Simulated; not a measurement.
## Run report: LiSbH3 (charge +1), molecular dynamics

LiSbH3, charge +1, computed with RHF/STO-3G.

Figures and captions count atoms from 1; the log counts them from 0 in places.

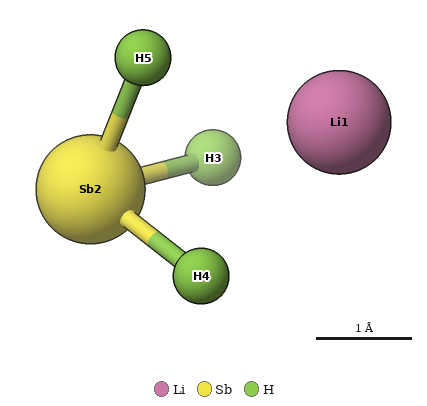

Fig. 1: The structure as given in the input (ball-and-stick view, seen at a tilt; atoms are numbered from 1 in the order of the input). Sticks mark near contacts.

The input:
```yaml
crystal:
  periodic: [false, false, false]
  atoms:
    - {symbol: Li, position_ang: [-0.663621, -0.026933, -1.437021]}
    - {symbol: Sb, position_ang: [0.498700, 0.019264, 1.081679]}
    - {symbol: H, position_ang: [1.145077, -0.673596, -0.372007]}
    - {symbol: H, position_ang: [0.034971, 1.375731, 0.104023]}
    - {symbol: H, position_ang: [-1.015227, -0.694468, 0.623425]}
basis:
  gaussian: {orbitals: STO-3G}
total_charge: 1
hamiltonian: {xc: hf}
md: {n_steps: 60, timestep: 0.25, temperature: 300, ensemble: nvt_langevin, seed: 168, friction: 0.05, initial_velocities: maxwell_boltzmann}
```

Machine: 2 threads of Intel Xeon @ 2.50GHz, 15 GiB of memory available, shared host.

Command:
```bash
dft run in.yaml --threads 2 --pin off --events-out ev --progress --plain --max-ram 5222MiB
```

Log:
```
Functional definition: HF
  name "HF"
  cite "Fock, Z. Phys. 61, 126 (1930) doi:10.1007/BF01340294"
  parent pbe
  exchange = exact_x
  correlation = 0
383 factors; integrals over basis functions are off by at most 6.8e-4 eV
mean field evaluation 1: about -170350.2183 eV, gradient 7.0e0 eV
mean field evaluation 2: about -170350.2226 eV, gradient 7.0e0 eV
mean field evaluation 4: about -170350.5351 eV, gradient 3.7e-1 eV
mean field evaluation 8: about -170350.5368 eV, gradient 6.8e-6 eV
mean field -170350.53683635 eV, -6260.2667609948 hartree, gradient 2.8e-5 eV, S^2 0.000000; 0 other end points of the search recorded, 0 dependent functions left out
the calculation of the forces begins
reference -170350.53683635 eV, -6260.2667609948 hartree; 28, 28 occupied and 7, 7 virtual orbitals, 383 factors
md step     0: t =     0.00 fs  T =   240.0 K  F+E_penalty+E_count = -170350.53683635 eV  E_kin = 0.155112 eV  (23 SCF iters)
these checks for a lower state are left out or cut short: starts, cluster_reference, orbital_swaps, neighbouring_geometries, increment
383 factors; integrals over basis functions are off by at most 6.8e-4 eV
mean field -170350.54144992 eV, -6260.2669305404 hartree, gradient 8.1e-5 eV, S^2 0.000000; 0 other end points of the search recorded, 0 dependent functions left out
the calculation of the forces begins
reference -170350.54144992 eV, -6260.2669305404 hartree; 28, 28 occupied and 7, 7 virtual orbitals, 383 factors
md step     1: t =     0.25 fs  T =   215.7 K  F+E_penalty+E_count = -170350.54144992 eV  E_kin = 0.139379 eV  (19 SCF iters)
[... from here on the SCF iterations and repeated set-up lines of each step are left out, up to the last step ...]
md step     2: t =     0.50 fs  T =   221.4 K  F+E_penalty+E_count = -170350.54529909 eV  E_kin = 0.143072 eV  (19 SCF iters)
md step     3: t =     0.75 fs  T =   214.2 K  F+E_penalty+E_count = -170350.54829157 eV  E_kin = 0.138424 eV  (19 SCF iters)
md step     4: t =     1.00 fs  T =   179.7 K  F+E_penalty+E_count = -170350.55076247 eV  E_kin = 0.116162 eV  (19 SCF iters)
md step     5: t =     1.25 fs  T =   171.5 K  F+E_penalty+E_count = -170350.55255966 eV  E_kin = 0.110835 eV  (19 SCF iters)
md step     6: t =     1.50 fs  T =   163.0 K  F+E_penalty+E_count = -170350.55345625 eV  E_kin = 0.105328 eV  (19 SCF iters)
md step     7: t =     1.75 fs  T =   172.6 K  F+E_penalty+E_count = -170350.55385003 eV  E_kin = 0.111539 eV  (19 SCF iters)
md step     8: t =     2.00 fs  T =   188.7 K  F+E_penalty+E_count = -170350.55345139 eV  E_kin = 0.121941 eV  (19 SCF iters)
md step     9: t =     2.25 fs  T =   174.6 K  F+E_penalty+E_count = -170350.55206801 eV  E_kin = 0.112875 eV  (19 SCF iters)
md step    10: t =     2.50 fs  T =   196.1 K  F+E_penalty+E_count = -170350.54986908 eV  E_kin = 0.126744 eV  (19 SCF iters)
md step    11: t =     2.75 fs  T =   190.0 K  F+E_penalty+E_count = -170350.54696255 eV  E_kin = 0.122804 eV  (19 SCF iters)
md step    12: t =     3.00 fs  T =   171.5 K  F+E_penalty+E_count = -170350.54338589 eV  E_kin = 0.110836 eV  (19 SCF iters)
md step    13: t =     3.25 fs  T =   147.8 K  F+E_penalty+E_count = -170350.53900169 eV  E_kin = 0.095523 eV  (19 SCF iters)
md step    14: t =     3.50 fs  T =   152.6 K  F+E_penalty+E_count = -170350.53442909 eV  E_kin = 0.098609 eV  (19 SCF iters)
md step    15: t =     3.75 fs  T =   155.2 K  F+E_penalty+E_count = -170350.53058924 eV  E_kin = 0.100280 eV  (18 SCF iters)
md step    16: t =     4.00 fs  T =   121.0 K  F+E_penalty+E_count = -170350.52798955 eV  E_kin = 0.078223 eV  (19 SCF iters)
md step    17: t =     4.25 fs  T =   109.1 K  F+E_penalty+E_count = -170350.52672821 eV  E_kin = 0.070521 eV  (19 SCF iters)
md step    18: t =     4.50 fs  T =   110.1 K  F+E_penalty+E_count = -170350.52611812 eV  E_kin = 0.071131 eV  (19 SCF iters)
md step    19: t =     4.75 fs  T =    99.3 K  F+E_penalty+E_count = -170350.52628954 eV  E_kin = 0.064209 eV  (18 SCF iters)
md step    20: t =     5.00 fs  T =    97.0 K  F+E_penalty+E_count = -170350.52723817 eV  E_kin = 0.062689 eV  (19 SCF iters)
md step    21: t =     5.25 fs  T =    96.9 K  F+E_penalty+E_count = -170350.52902554 eV  E_kin = 0.062630 eV  (19 SCF iters)
md step    22: t =     5.50 fs  T =   108.0 K  F+E_penalty+E_count = -170350.53195113 eV  E_kin = 0.069792 eV  (18 SCF iters)
md step    23: t =     5.75 fs  T =   119.2 K  F+E_penalty+E_count = -170350.53465269 eV  E_kin = 0.077068 eV  (19 SCF iters)
md step    24: t =     6.00 fs  T =   138.5 K  F+E_penalty+E_count = -170350.53796452 eV  E_kin = 0.089529 eV  (36 SCF iters)
md step    25: t =     6.25 fs  T =   176.4 K  F+E_penalty+E_count = -170350.54212166 eV  E_kin = 0.114028 eV  (18 SCF iters)
md step    26: t =     6.50 fs  T =   166.2 K  F+E_penalty+E_count = -170350.54579864 eV  E_kin = 0.107411 eV  (19 SCF iters)
md step    27: t =     6.75 fs  T =   187.8 K  F+E_penalty+E_count = -170350.54981829 eV  E_kin = 0.121349 eV  (19 SCF iters)
md step    28: t =     7.00 fs  T =   198.3 K  F+E_penalty+E_count = -170350.55370417 eV  E_kin = 0.128144 eV  (19 SCF iters)
md step    29: t =     7.25 fs  T =   182.3 K  F+E_penalty+E_count = -170350.55649069 eV  E_kin = 0.117812 eV  (18 SCF iters)
md step    30: t =     7.50 fs  T =   191.4 K  F+E_penalty+E_count = -170350.55881013 eV  E_kin = 0.123682 eV  (18 SCF iters)
md step    31: t =     7.75 fs  T =   168.4 K  F+E_penalty+E_count = -170350.56075298 eV  E_kin = 0.108867 eV  (18 SCF iters)
md step    32: t =     8.00 fs  T =   224.5 K  F+E_penalty+E_count = -170350.56198628 eV  E_kin = 0.145076 eV  (18 SCF iters)
md step    33: t =     8.25 fs  T =   234.6 K  F+E_penalty+E_count = -170350.56181320 eV  E_kin = 0.151651 eV  (19 SCF iters)
md step    34: t =     8.50 fs  T =   239.4 K  F+E_penalty+E_count = -170350.56022073 eV  E_kin = 0.154748 eV  (18 SCF iters)
md step    35: t =     8.75 fs  T =   219.2 K  F+E_penalty+E_count = -170350.55745666 eV  E_kin = 0.141665 eV  (19 SCF iters)
md step    36: t =     9.00 fs  T =   216.2 K  F+E_penalty+E_count = -170350.55377861 eV  E_kin = 0.139713 eV  (18 SCF iters)
md step    37: t =     9.25 fs  T =   189.4 K  F+E_penalty+E_count = -170350.55035067 eV  E_kin = 0.122429 eV  (18 SCF iters)
md step    38: t =     9.50 fs  T =   193.1 K  F+E_penalty+E_count = -170350.54728620 eV  E_kin = 0.124795 eV  (18 SCF iters)
md step    39: t =     9.75 fs  T =   174.7 K  F+E_penalty+E_count = -170350.54400776 eV  E_kin = 0.112929 eV  (18 SCF iters)
md step    40: t =    10.00 fs  T =   187.6 K  F+E_penalty+E_count = -170350.54129510 eV  E_kin = 0.121248 eV  (19 SCF iters)
md step    41: t =    10.25 fs  T =   198.1 K  F+E_penalty+E_count = -170350.53967323 eV  E_kin = 0.128062 eV  (19 SCF iters)
md step    42: t =    10.50 fs  T =   212.8 K  F+E_penalty+E_count = -170350.53901987 eV  E_kin = 0.137522 eV  (19 SCF iters)
md step    43: t =    10.75 fs  T =   196.2 K  F+E_penalty+E_count = -170350.53940283 eV  E_kin = 0.126812 eV  (19 SCF iters)
md step    44: t =    11.00 fs  T =   173.4 K  F+E_penalty+E_count = -170350.54028135 eV  E_kin = 0.112043 eV  (19 SCF iters)
md step    45: t =    11.25 fs  T =   183.4 K  F+E_penalty+E_count = -170350.54164982 eV  E_kin = 0.118518 eV  (19 SCF iters)
md step    46: t =    11.50 fs  T =   197.6 K  F+E_penalty+E_count = -170350.54427154 eV  E_kin = 0.127708 eV  (19 SCF iters)
md step    47: t =    11.75 fs  T =   210.4 K  F+E_penalty+E_count = -170350.54761945 eV  E_kin = 0.135999 eV  (18 SCF iters)
md step    48: t =    12.00 fs  T =   189.1 K  F+E_penalty+E_count = -170350.55147210 eV  E_kin = 0.122217 eV  (19 SCF iters)
md step    49: t =    12.25 fs  T =   186.0 K  F+E_penalty+E_count = -170350.55508651 eV  E_kin = 0.120243 eV  (18 SCF iters)
md step    50: t =    12.50 fs  T =   239.1 K  F+E_penalty+E_count = -170350.55918960 eV  E_kin = 0.154547 eV  (19 SCF iters)
md step    51: t =    12.75 fs  T =   216.1 K  F+E_penalty+E_count = -170350.56430337 eV  E_kin = 0.139684 eV  (19 SCF iters)
md step    52: t =    13.00 fs  T =   210.5 K  F+E_penalty+E_count = -170350.56944260 eV  E_kin = 0.136077 eV  (19 SCF iters)
md step    53: t =    13.25 fs  T =   217.2 K  F+E_penalty+E_count = -170350.57432175 eV  E_kin = 0.140359 eV  (19 SCF iters)
md step    54: t =    13.50 fs  T =   218.7 K  F+E_penalty+E_count = -170350.57849850 eV  E_kin = 0.141351 eV  (19 SCF iters)
md step    55: t =    13.75 fs  T =   200.2 K  F+E_penalty+E_count = -170350.58205785 eV  E_kin = 0.129408 eV  (19 SCF iters)
md step    56: t =    14.00 fs  T =   167.1 K  F+E_penalty+E_count = -170350.58504804 eV  E_kin = 0.108005 eV  (19 SCF iters)
md step    57: t =    14.25 fs  T =   151.4 K  F+E_penalty+E_count = -170350.58729271 eV  E_kin = 0.097824 eV  (19 SCF iters)
md step    58: t =    14.50 fs  T =   157.2 K  F+E_penalty+E_count = -170350.58898714 eV  E_kin = 0.101626 eV  (19 SCF iters)
md step    59: t =    14.75 fs  T =   165.6 K  F+E_penalty+E_count = -170350.59020264 eV  E_kin = 0.107059 eV  (19 SCF iters)
these checks for a lower state are left out or cut short: starts, cluster_reference, orbital_swaps, neighbouring_geometries, increment
383 factors; integrals over basis functions are off by at most 6.5e-4 eV
mean field evaluation 320: about -170350.5872 eV, gradient 1.6e-4 eV
mean field -170350.59115647 eV, -6260.2687572225 hartree, gradient 8.4e-5 eV, S^2 0.000000; 0 other end points of the search recorded, 0 dependent functions left out
the calculation of the forces begins
reference -170350.59115647 eV, -6260.2687572225 hartree; 28, 28 occupied and 7, 7 virtual orbitals, 383 factors
383 factors; integrals over basis functions are off by at most 6.5e-4 eV
mean field -170350.59115647 eV, -6260.2687572225 hartree, gradient 8.4e-5 eV, S^2 0.000000; 1 other end points of the search recorded, 0 dependent functions left out
the calculation of the forces begins
reference -170350.59115647 eV, -6260.2687572225 hartree; 28, 28 occupied and 7, 7 virtual orbitals, 383 factors
md step    60: t =    15.00 fs  T =   127.3 K  F+E_penalty+E_count = -170350.59115647 eV  E_kin = 0.082245 eV  (35 SCF iters)
```

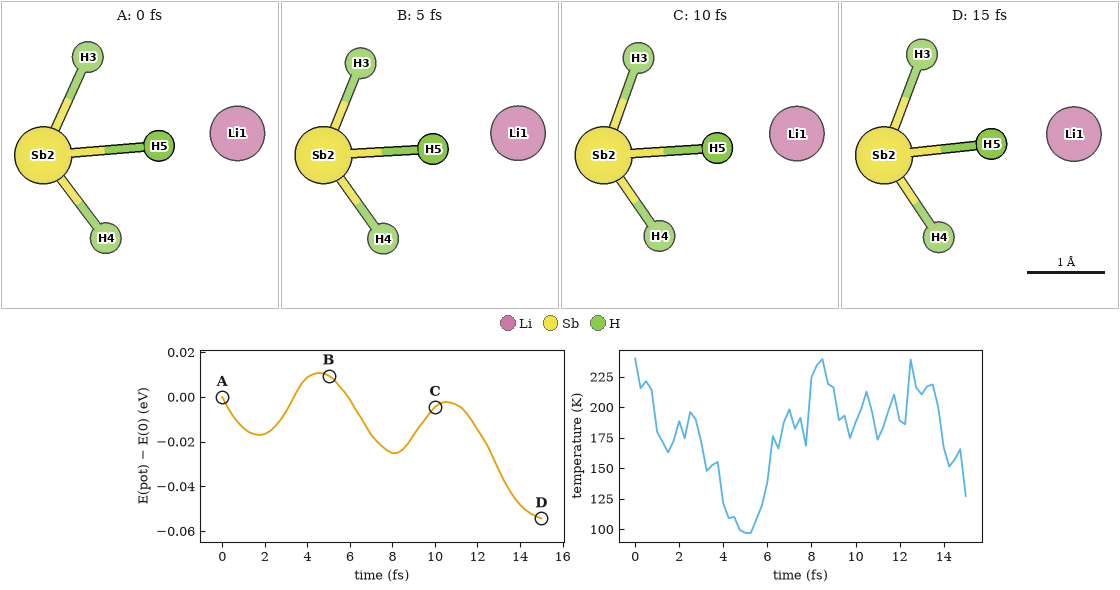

Fig. 2: Frames of the molecular dynamics (ball-and-stick, seen at a tilt) above the curves, on which the letters mark them. The trajectory kept here has 61 frames over 15 fs. The temperature starts at 240 K, ranges from 97 to 240 K and averages 195 K over the second half. The potential energy ends 0.054 eV below its first value. After an unweighted best fit of the last frame on the first, the root-mean-square displacement is 0.05 Å, and Sb2 has moved furthest (0.08 Å).

```
Total energy: -170350.59115647 eV, -6260.2687572225 hartree
Atom 0 at    -0.576632    -0.044629    -1.407406 Å, force     0.067829    -0.030102     0.044209 eV/Å
Atom 1 at     0.497178     0.024084     1.083456 Å, force     0.579399    -0.500446    -0.140010 eV/Å
Atom 2 at     1.300000    -0.592961    -0.308554 Å, force    -0.287867     0.181906     0.392369 eV/Å
Atom 3 at     0.008167     1.360549     0.209905 Å, force    -0.266007     0.227351    -0.198329 eV/Å
Atom 4 at    -0.889339    -0.849532     0.691462 Å, force    -0.093354     0.121291    -0.098239 eV/Å
Dipole moment:    -0.744995    -0.043031    -1.673230 e Å
```

Trajectory as extended XYZ (Å, eV, eV/Å), 18 of the 61 frames kept, from step=0 to step=60:
```
5
Properties=species:S:1:pos:R:3:forces:R:3 step=0 time_fs=0.0 energy=-170350.53684 temperature=240.0
Li   -0.6636   -0.0269   -1.4370    0.1661   0.0067   0.3598
Sb    0.4987    0.0193    1.0817   -0.8288  -0.0294  -1.8018
H     1.1451   -0.6736   -0.3720   -0.1017   0.2083   0.6259
H     0.0350    1.3757    0.1040    0.2275  -0.3995   0.4858
H    -1.0152   -0.6945    0.6234    0.5369   0.2139   0.3303
5
Properties=species:S:1:pos:R:3:forces:R:3 step=4 time_fs=1.0 energy=-170350.55076 temperature=179.7
Li   -0.6714   -0.0300   -1.4358    0.1723   0.0440   0.3390
Sb    0.4988    0.0193    1.0815   -0.5431   0.4176  -1.5766
H     1.1554   -0.6467   -0.3607   -0.0374   0.0510   0.4486
H     0.0310    1.3867    0.0994    0.2231  -0.5443   0.5837
H    -0.9887   -0.6937    0.6406    0.1851   0.0317   0.2053
5
Properties=species:S:1:pos:R:3:forces:R:3 step=7 time_fs=1.8 energy=-170350.55385 temperature=172.6
Li   -0.6742   -0.0323   -1.4356    0.1697   0.0675   0.3207
Sb    0.4990    0.0192    1.0810   -0.3254   0.7325  -1.3105
H     1.1615   -0.6281   -0.3493    0.0369  -0.0780   0.2650
H     0.0288    1.3920    0.1004    0.2194  -0.5908   0.6145
H    -0.9706   -0.6883    0.6511   -0.1006  -0.1311   0.1103
5
Properties=species:S:1:pos:R:3:forces:R:3 step=11 time_fs=2.8 energy=-170350.54696 temperature=190.0
Li   -0.6737   -0.0352   -1.4370    0.1570   0.0919   0.2938
Sb    0.4996    0.0187    1.0796   -0.0683   1.1179  -0.8412
H     1.1731   -0.6031   -0.3296    0.1668  -0.2602  -0.0457
H     0.0253    1.3964    0.1076    0.2140  -0.5963   0.6093
H    -0.9482   -0.6814    0.6599   -0.4694  -0.3533  -0.0163
5
Properties=species:S:1:pos:R:3:forces:R:3 step=14 time_fs=3.5 energy=-170350.53443 temperature=152.6
Li   -0.6715   -0.0367   -1.4381    0.1414   0.1050   0.2789
Sb    0.5002    0.0182    1.0787   -0.0195   1.3543  -0.4619
H     1.1807   -0.5842   -0.3127    0.2984  -0.4087  -0.3274
H     0.0226    1.3987    0.1152    0.2152  -0.5810   0.5942
H    -0.9381   -0.6775    0.6608   -0.6355  -0.4696  -0.0838
5
Properties=species:S:1:pos:R:3:forces:R:3 step=18 time_fs=4.5 energy=-170350.52612 temperature=110.1
Li   -0.6700   -0.0414   -1.4393    0.1216   0.1065   0.2653
Sb    0.5009    0.0180    1.0785   -0.0797   1.4409  -0.0136
H     1.1915   -0.5616   -0.2943    0.4384  -0.5719  -0.6366
H     0.0199    1.3932    0.1293    0.1809  -0.4524   0.5198
H    -0.9348   -0.6798    0.6655   -0.6612  -0.5231  -0.1349
5
Properties=species:S:1:pos:R:3:forces:R:3 step=21 time_fs=5.2 energy=-170350.52903 temperature=96.9
Li   -0.6683   -0.0455   -1.4394    0.1089   0.1001   0.2560
Sb    0.5011    0.0179    1.0784   -0.1662   1.3722   0.2072
H     1.1994   -0.5515   -0.2854    0.4873  -0.6385  -0.7655
H     0.0185    1.3871    0.1390    0.1384  -0.3448   0.4503
H    -0.9374   -0.6888    0.6731   -0.5684  -0.4889  -0.1480
5
Properties=species:S:1:pos:R:3:forces:R:3 step=25 time_fs=6.2 energy=-170350.54212 temperature=176.4
Li   -0.6657   -0.0479   -1.4389    0.0882   0.0770   0.2439
Sb    0.5009    0.0183    1.0789   -0.3475   1.0488   0.4955
H     1.2130   -0.5492   -0.2704    0.5241  -0.6819  -0.8789
H     0.0197    1.3704    0.1540    0.0512  -0.0759   0.2704
H    -0.9477   -0.7045    0.6806   -0.3160  -0.3681  -0.1310
5
Properties=species:S:1:pos:R:3:forces:R:3 step=28 time_fs=7.0 energy=-170350.55370 temperature=198.3
Li   -0.6632   -0.0472   -1.4383    0.0724   0.0519   0.2402
Sb    0.5008    0.0188    1.0795   -0.5368   0.6554   0.6134
H     1.2266   -0.5526   -0.2612    0.5006  -0.6533  -0.8685
H     0.0205    1.3574    0.1674   -0.0213   0.1501   0.1058
H    -0.9601   -0.7221    0.6814   -0.0148  -0.2042  -0.0909
5
Properties=species:S:1:pos:R:3:forces:R:3 step=32 time_fs=8.0 energy=-170350.56199 temperature=224.5
Li   -0.6569   -0.0450   -1.4385    0.0588   0.0193   0.2421
Sb    0.5006    0.0196    1.0804   -0.7148   0.1021   0.5575
H     1.2466   -0.5582   -0.2600    0.3628  -0.5328  -0.6876
H     0.0202    1.3466    0.1853   -0.1008   0.3798  -0.0738
H    -0.9788   -0.7461    0.6815    0.3941   0.0316  -0.0382
5
Properties=species:S:1:pos:R:3:forces:R:3 step=35 time_fs=8.8 energy=-170350.55746 temperature=219.2
Li   -0.6499   -0.0441   -1.4373    0.0499  -0.0083   0.2411
Sb    0.5004    0.0202    1.0810   -0.7817  -0.3730   0.4512
H     1.2608   -0.5658   -0.2649    0.2085  -0.3966  -0.4750
H     0.0190    1.3385    0.1999   -0.1643   0.5649  -0.2194
H    -0.9935   -0.7650    0.6815    0.6876   0.2130   0.0022
5
Properties=species:S:1:pos:R:3:forces:R:3 step=39 time_fs=9.8 energy=-170350.54401 temperature=174.7
Li   -0.6386   -0.0434   -1.4327    0.0418  -0.0367   0.2281
Sb    0.5005    0.0209    1.0815   -0.7569  -0.8585   0.3041
H     1.2727   -0.5769   -0.2765    0.0170  -0.2222  -0.2057
H     0.0140    1.3301    0.2137   -0.2281   0.7386  -0.3633
H    -1.0042   -0.7862    0.6853    0.9263   0.3788   0.0368
5
Properties=species:S:1:pos:R:3:forces:R:3 step=42 time_fs=10.5 energy=-170350.53902 temperature=212.8
Li   -0.6287   -0.0428   -1.4298    0.0459  -0.0512   0.2153
Sb    0.5003    0.0215    1.0820   -0.6323  -1.1032   0.1258
H     1.2810   -0.5860   -0.2883   -0.1310  -0.0870   0.0254
H     0.0115    1.3256    0.2161   -0.2619   0.7956  -0.4184
H    -1.0025   -0.7996    0.6863    0.9792   0.4458   0.0519
5
Properties=species:S:1:pos:R:3:forces:R:3 step=46 time_fs=11.5 energy=-170350.54427 temperature=197.6
Li   -0.6158   -0.0416   -1.4257    0.0572  -0.0604   0.1855
Sb    0.5001    0.0220    1.0825   -0.3504  -1.2469  -0.0525
H     1.2927   -0.5967   -0.2999   -0.2813   0.0620   0.2696
H     0.0103    1.3235    0.2155   -0.2948   0.7956  -0.4489
H    -0.9849   -0.8151    0.6875    0.8693   0.4498   0.0464
5
Properties=species:S:1:pos:R:3:forces:R:3 step=49 time_fs=12.2 energy=-170350.55509 temperature=186.0
Li   -0.6070   -0.0426   -1.4217    0.0646  -0.0606   0.1561
Sb    0.4998    0.0225    1.0830   -0.1026  -1.2318  -0.1021
H     1.2971   -0.5976   -0.3070   -0.3331   0.1304   0.3682
H     0.0063    1.3251    0.2181   -0.3123   0.7694  -0.4508
H    -0.9637   -0.8244    0.6877    0.6834   0.3926   0.0287
5
Properties=species:S:1:pos:R:3:forces:R:3 step=53 time_fs=13.2 energy=-170350.57432 temperature=217.2
Li   -0.5958   -0.0445   -1.4161    0.0702  -0.0501   0.1111
Sb    0.4990    0.0234    1.0831    0.2052  -0.9972  -0.1351
H     1.3011   -0.5924   -0.3117   -0.3476   0.1602   0.4166
H     0.0049    1.3365    0.2171   -0.3107   0.5961  -0.3689
H    -0.9328   -0.8362    0.6918    0.3830   0.2911  -0.0236
5
Properties=species:S:1:pos:R:3:forces:R:3 step=56 time_fs=14.0 energy=-170350.58505 temperature=167.1
Li   -0.5882   -0.0455   -1.4124    0.0730  -0.0411   0.0836
Sb    0.4981    0.0239    1.0832    0.3802  -0.7688  -0.1832
H     1.3017   -0.5914   -0.3123   -0.3311   0.1803   0.4293
H     0.0044    1.3478    0.2126   -0.2889   0.4024  -0.2760
H    -0.9102   -0.8468    0.6909    0.1668   0.2271  -0.0536
5
Properties=species:S:1:pos:R:3:forces:R:3 step=60 time_fs=15.0 energy=-170350.59116 temperature=127.3
Li   -0.5766   -0.0446   -1.4074    0.0678  -0.0301   0.0442
Sb    0.4972    0.0241    1.0835    0.5794  -0.5004  -0.1400
H     1.3000   -0.5930   -0.3086   -0.2879   0.1819   0.3924
H     0.0082    1.3605    0.2099   -0.2660   0.2274  -0.1983
H    -0.8893   -0.8495    0.6915   -0.0934   0.1213  -0.0982
```

Key numbers:

- outcome: finished
- mean temperature over the second half: 195 K
- trajectory: 60 steps, 15 fs
- ensemble: nvt_langevin
- temperature in the input: 300 K
- time step: 0.25 fs
- potential energy (last step): −170350.5912 eV
- SCF solution under orbital rotations (last step): stable
- largest force (length of the vector) (last step): 0.778 eV/Å
- wall time: 20 s (CPU time 35 s)
- peak memory: 0.31 GiB

Notes:

So short a trajectory is not equilibrated. The logged temperature at the start can lie below the typed one, since it is counted over all degrees of freedom. The mean temperature stays far from the 300 K of the thermostat over the second half: the run isn't equilibrated.
